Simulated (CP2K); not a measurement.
**C3H5N (propanenitrile) at PBE/TZV2P-MOLOPT-PBE-GTH (core potential)**

What is the energy change on altering one bond length of C3H5N (propanenitrile) at PBE/TZV2P-MOLOPT-PBE-GTH (core potential)? 

The results are computed with CP2K 2026.2.

1 further run of the same task is left out (set aside as unsound or not needed).

**Experimental background.**

From NIST CCCBDB, for the gas: dipole moment 4.02 D.

The results are compared with them further down.

## (1) The structure to begin with

C3H5N: 9 atoms, total charge 0, spin state singlet. As SMILES, `CCC#N`. The shape is that of a PBE0-D4/def2-TZVP optimisation.

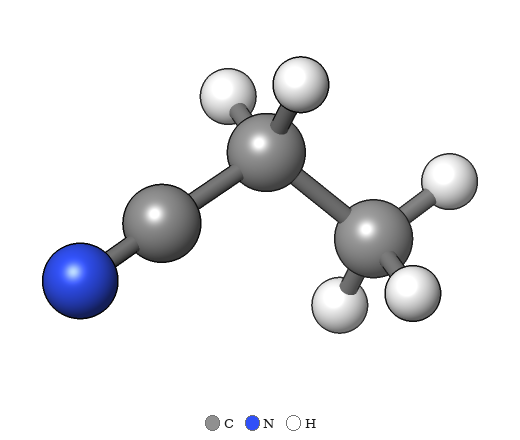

The structure, seen from a chosen angle (carbon grey, nitrogen blue, hydrogen white).

## (2) The energy at PBE/TZV2P-MOLOPT-PBE-GTH (core potential)

qs.inp

```
&FORCE_EVAL
   METHOD Quickstep
   &DFT
      BASIS_SET_FILE_NAME BASIS_MOLOPT_UZH
      POTENTIAL_FILE_NAME POTENTIAL_UZH
      &QS
         METHOD GPW
         EPS_DEFAULT 1.0E-10
      &END QS
      &MGRID
         CUTOFF 400
         REL_CUTOFF 50
         NGRIDS 4
      &END MGRID
      &POISSON
         PERIODIC NONE
         POISSON_SOLVER MULTIPOLE
      &END POISSON
      &SCF
         SCF_GUESS ATOMIC
         EPS_SCF 1.0E-06
         MAX_SCF 50
         &OT
            MINIMIZER DIIS
            PRECONDITIONER FULL_SINGLE_INVERSE
         &END OT
         &OUTER_SCF
            EPS_SCF 1.0E-06
            MAX_SCF 10
         &END OUTER_SCF
      &END SCF
      # exchange and correlation
      &XC
         &XC_FUNCTIONAL PBE
         &END XC_FUNCTIONAL
      &END XC
      &PRINT
         &MOMENTS
            PERIODIC F
            REFERENCE COM
            MAX_MOMENT 1
         &END MOMENTS
         &MO_CUBES
            NLUMO 5
            NHOMO -1
            WRITE_CUBE F
         &END MO_CUBES
         &HIRSHFELD OFF
         &END HIRSHFELD
      &END PRINT
   &END DFT
   # atoms, cell and kinds
   &SUBSYS
      &CELL
         ABC 10.1 10.3 9.9
         PERIODIC NONE
      &END CELL
      &COORD
         C      4.335175     6.148170     4.464535
         C      4.624575     5.001790     5.428935
         C      5.722455     4.160680     4.977845
         N      6.592145     3.507490     4.605715
         H      4.063825     5.768990     3.478705
         H      3.507855     6.750340     4.842475
         H      5.207785     6.792510     4.352085
         H      3.742485     4.367160     5.552745
         H      4.879025     5.384740     6.421295
      &END COORD
      &KIND C
         BASIS_SET TZV2P-MOLOPT-PBE-GTH-q4
         POTENTIAL GTH-PBE-q4
      &END KIND
      &KIND N
         BASIS_SET TZV2P-MOLOPT-PBE-GTH-q5
         POTENTIAL GTH-PBE-q5
      &END KIND
      &KIND H
         BASIS_SET TZV2P-MOLOPT-PBE-GTH-q1
         POTENTIAL GTH-PBE-q1
      &END KIND
   &END SUBSYS
&END FORCE_EVAL
&GLOBAL
   PROJECT_NAME qs
   RUN_TYPE ENERGY
   PRINT_LEVEL MEDIUM
&END GLOBAL
```

The run is started by

```bash
$ OMP_NUM_THREADS=1 cp2k.psmp -i qs.inp > qs.out 2>&1
```

The log of the run:

```text
CP2K| version string:                                       CP2K version 2026.2
[...]
 GLOBAL| Method name                                                        CP2K
[...]
 GLOBAL| Run type                                                         ENERGY
[...]
 DFT| Spin restricted Kohn-Sham (RKS) calculation                            RKS
 DFT| Multiplicity                                                             1
[...]
 DFT| Charge                                                                   0
[...]
 FUNCTIONAL| PBE:
 QS| Method:                                                                 GPW
[...]
 QS| Density cutoff [a.u.]:                                                200.0
[...]
 QS| Relative density cutoff [a.u.]:                                        25.0
[...]
                             - Atoms:                                          9
[...]
                             - Spherical basis functions:                    186
[...]
 Number of electrons:                                                         22
[...]
     1 OT DIIS     0.80E-01    1.0     0.11410076       -27.0545212375 -2.71E+01
[...]
    42 OT DIIS     0.80E-01    1.0     0.00000097       -29.9656469566 -4.57E-10
  *** SCF run converged in    42 steps ***
[...]
  Overlap energy of the core charge distribution:               0.00000967698458
  Self energy of the core charge distribution:                -71.87417713019779
  Core Hamiltonian energy:                                     22.23259610001303
  Hartree energy:                                              29.16422060548234
  Exchange-correlation energy:                                 -9.48829620889275
  Total energy:                                               -29.96564695661060
[...]
                     Mulliken Population Analysis
 #  Atom  Element  Kind  Atomic population                           Net charge
       1     C        1          3.812863                              0.187137
       2     C        1          3.659331                              0.340669
       3     C        1          3.623361                              0.376639
       4     N        2          5.620195                             -0.620195
       5     H        3          1.051447                             -0.051447
       6     H        3          1.060412                             -0.060412
       7     H        3          1.051748                             -0.051748
       8     H        3          1.060523                             -0.060523
       9     H        3          1.060120                             -0.060120
 # Total charge                             22.000000                 -0.000000
[...]
  Dipole moment [Debye]
    X= -0.3066283E+01 Y=  0.2478485E+01 Z=  0.1104897E+01  Total=      4.0946034
[...]
 HOMO - LUMO gap [eV] :    7.742790
 ENERGY| Total FORCE_EVAL ( QS ) energy [hartree]            -29.965646956610598
[...]
```

It took 45 s on 1 thread of Arm Neoverse V2, shared host; peak memory 0.78 GiB.

## (3) The distorted shape

molecule.xyz

```xyz
9

C     -0.449931     0.999881    -0.582800
C     -0.117130    -0.318420     0.526230
C      0.980750    -1.159530     0.075140
N      1.850440    -1.812720    -0.296990
H     -0.721281     0.620701    -1.568630
H     -1.277251     1.602051    -0.204860
H      0.422679     1.644221    -0.695250
H     -0.999220    -0.953050     0.650040
H      0.137320     0.064530     1.518590
```

mol.inp

```
&GLOBAL
  PROJECT mol
  RUN_TYPE ENERGY
  PRINT_LEVEL MEDIUM
&END GLOBAL

&FORCE_EVAL
  METHOD Quickstep
  &DFT
    BASIS_SET_FILE_NAME BASIS_MOLOPT_UZH
    POTENTIAL_FILE_NAME POTENTIAL_UZH
    ! Quickstep
    &QS
      METHOD GPW
      EPS_DEFAULT 1.0E-10
    &END QS
    &MGRID
      CUTOFF 400
      REL_CUTOFF 50
      NGRIDS 4
    &END MGRID
    &POISSON
      PERIODIC NONE
      POISSON_SOLVER MULTIPOLE
    &END POISSON
    &SCF
      SCF_GUESS ATOMIC
      EPS_SCF 1.0E-06
      MAX_SCF 100
      ADDED_MOS 10
      &DIAGONALIZATION
        ALGORITHM STANDARD
      &END DIAGONALIZATION
      &MIXING
        METHOD PULAY_MIXING
        ALPHA 0.4
        NBUFFER 4
      &END MIXING
    &END SCF
    &XC
      &XC_FUNCTIONAL PBE
      &END XC_FUNCTIONAL
    &END XC
    &PRINT
      &MOMENTS
        PERIODIC F
        REFERENCE COM
        MAX_MOMENT 1
      &END MOMENTS
      &MO ON
        ENERGIES T
        OCCUPATION_NUMBERS T
        NDIGITS 6
        &EACH
          QS_SCF 0
        &END EACH
        ADD_LAST NUMERIC
      &END MO
      &HIRSHFELD OFF
      &END HIRSHFELD
    &END PRINT
  &END DFT
  &SUBSYS
    ! box in angstrom
    &CELL
      ABC 10.1 10.5 10.1
      PERIODIC NONE
    &END CELL
    &TOPOLOGY
      COORD_FILE_NAME molecule.xyz
      COORD_FILE_FORMAT XYZ
      &CENTER_COORDINATES
      &END CENTER_COORDINATES
    &END TOPOLOGY
    &KIND C
      BASIS_SET TZV2P-MOLOPT-PBE-GTH-q4
      POTENTIAL GTH-PBE-q4
    &END KIND
    &KIND N
      BASIS_SET TZV2P-MOLOPT-PBE-GTH-q5
      POTENTIAL GTH-PBE-q5
    &END KIND
    &KIND H
      BASIS_SET TZV2P-MOLOPT-PBE-GTH-q1
      POTENTIAL GTH-PBE-q1
    &END KIND
  &END SUBSYS
&END FORCE_EVAL
```

The run is started by

```bash
$ OMP_NUM_THREADS=1 cp2k.psmp -i mol.inp > mol.out 2>&1
```

The log of the run, cut to the lines that bear on the results:

```text
CP2K| version string:                                       CP2K version 2026.2
[...]
 GLOBAL| Method name                                                        CP2K
[...]
 GLOBAL| Run type                                                         ENERGY
[...]
 DFT| Spin restricted Kohn-Sham (RKS) calculation                            RKS
 DFT| Multiplicity                                                             1
[...]
 DFT| Charge                                                                   0
[...]
 FUNCTIONAL| PBE:
 QS| Method:                                                                 GPW
[...]
 QS| Density cutoff [a.u.]:                                                200.0
[...]
 QS| Relative density cutoff [a.u.]:                                        25.0
[...]
                             - Atoms:                                          9
[...]
                             - Spherical basis functions:                    186
[...]
 Number of electrons:                                                         22
[...]
     1 NoMix/Diag. 0.40E+00    1.0     0.74840329       -29.2725812200 -2.93E+01
[...]
    25 Pulay/Diag. 0.40E+00    1.2     0.00000090       -29.9501298865 -4.26E-07
  *** SCF run converged in    25 steps ***
[...]
  Overlap energy of the core charge distribution:               0.00000966745088
  Self energy of the core charge distribution:                -71.87417713019779
  Core Hamiltonian energy:                                     21.99226936905747
  Hartree energy:                                              29.34433407342917
  Exchange-correlation energy:                                 -9.41256586623931
  Total energy:                                               -29.95012988649959
[...]
                     Mulliken Population Analysis
 #  Atom  Element  Kind  Atomic population                           Net charge
       1     C        1          3.878058                              0.121942
       2     C        1          3.754730                              0.245270
       3     C        1          3.631138                              0.368862
       4     N        2          5.614243                             -0.614243
[...]
  Dipole moment [Debye]
    X= -0.3089581E+01 Y=  0.2589906E+01 Z=  0.1004961E+01  Total=      4.1548857
 ENERGY| Total FORCE_EVAL ( QS ) energy [hartree]            -29.950129886499589
[...]
```

Wall time 31 s (1 thread of Arm Neoverse V2, shared host); peak memory 1.1 GiB.

## (4) Results

At PBE/TZV2P-MOLOPT-PBE-GTH (core potential):

| quantity | value |
| --- | --- |
| first shape: total energy | -29.96565 Eh |
| first shape: dipole moment | 4.09 D |
| first shape: HOMO energy | -7.93 eV |
| first shape: LUMO energy | -0.19 eV |
| first shape: HOMO–LUMO gap | 7.74 eV |
| distorted shape: total energy | -29.95013 Eh |
| distorted shape: dipole moment | 4.15 D |
| distorted shape: HOMO energy | -7.83 eV |
| distorted shape: LUMO energy | -0.57 eV |
| distorted shape: HOMO–LUMO gap | 7.26 eV |
| energy change with the C1–C2 bond stretched from 1.526 to 1.755 Å | 0.422 eV |

In words: With the C1–C2 bond stretched from 1.526 to 1.755 Å the energy rises by 0.42 eV (40.7 kJ/mol). The first shape isn't relaxed at this level, so the change isn't measured from a minimum. The measured dipole moment is 4.02 D (NIST CCCBDB); the computed value is 0.07 D (1.9 %) too high.
